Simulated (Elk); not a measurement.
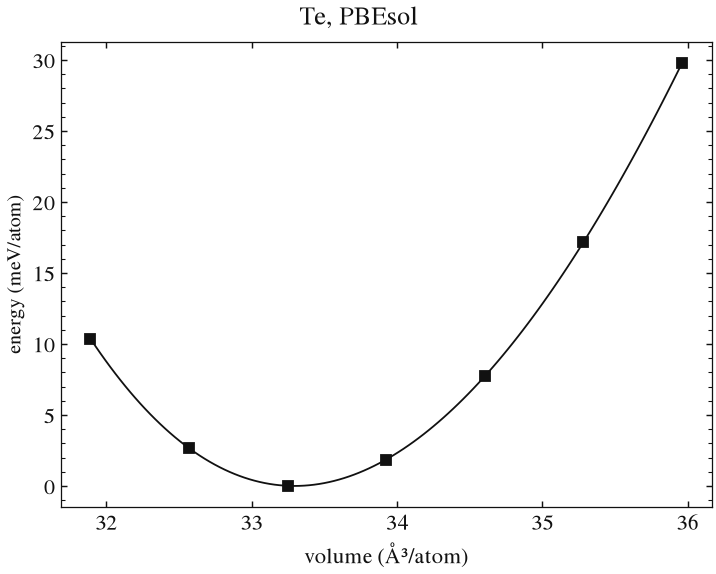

Energy against volume for Te, space group P3_121 (No. 152).

A third-order Birch–Murnaghan fit gives V0 = 33.29 Å³/atom, B0 = 51.7 GPa and B′ = 4.7. The energy is 10.37 meV/atom at volume 31.89 Å³/atom and 29.79 meV/atom at 35.96 Å³/atom; the lowest computed point is at volume 33.25 Å³/atom (0.01 meV/atom), in a single well.

Computed with Elk 11.2.3 (patched build): all-electron LAPW DFT, no spin polarisation; energies at scaled volumes of the given cell, shape and fractions fixed, counted from the fit's minimum, third-order Birch-Murnaghan fit. Level: PBEsol.

| setting | value |
| --- | --- |
| k mesh | 7×7×5 |
| occupations | Fermi–Dirac |
| smearing width | 0.05 eV |
| potentials | APW+lo converged |
| program settings | rgkmax 10 |

Cell as given: a = 4.454 Å, b = 4.454 Å, c = 5.924 Å, α = 90.00°, β = 90.00°, γ = 120.00°; 3 atoms.

Limits of the calculation: shape and atomic fractions are frozen while scaling, which makes layered, chain and framework solids too stiff.

Run time: the PBEsol equation of state behind this (3 atoms in its input) needed 34 min on 4 threads of Intel Xeon Platinum 8375C (Ice Lake). The command was `OMP_NUM_THREADS=4 elk`. The host was shared with other jobs, which can slow a run.
